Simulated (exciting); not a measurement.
# The Mg K absorption edge of MgSe from the Bethe–Salpeter equation

MgSe in the cubic space group Fm3̄m, with a = 5.451 Å. The absorbing Mg atom has six Se at 2.73 Å as nearest neighbours. The Mg K edge comes from the Bethe–Salpeter equation on PBE bands in exciting, an all-electron program, with 17 empty bands on 5 × 5 × 5 k-points and a Lorentzian half width of 0.45 eV. The legend names which part of the interaction between the excited electron and the core hole is kept.

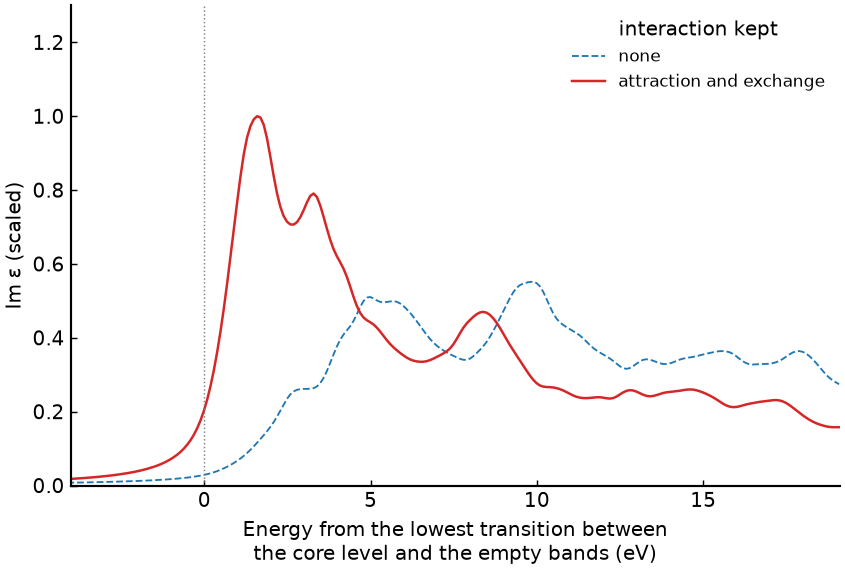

In the range drawn the curve without any interaction is highest at 9.8 eV, the one with the full interaction at 1.6 eV. Of the absorption drawn, the part below 3 eV rises from 7 to 31 %: the attraction between the electron and the hole moves weight down. The first bright line lies 0.1 eV above the plot's zero. On 125 k-points such energies aren't converged. Fine structure above the first lines is partly a ripple of the mesh.

Unless a measurement is named, the values are calculated.

Measured cost of this study's runs, whether or not they are used above (exciting, PBE, LAPW, MgSe, 2 atoms), on shared hosts:

| run | k-mesh | empty bands | hardware | runs | wall time |
| --- | --- | --- | --- | --- | --- |
| SCF | 4×4×4 | – | 2 MPI ranks of Arm Neoverse V2 | 2 | 12 to 14 s each |
| core-level BSE | 5×5×5 | 17 | 2 MPI ranks of Arm Neoverse V2 | 1 | 19 min |
| independent-particle core spectrum, from stored matrix elements | 5×5×5 | 17 | 2 threads of Arm Neoverse V2 | 1 | 1.5 s |

Each time is that of one step. Some steps read the files of earlier runs, which need not all be listed here.
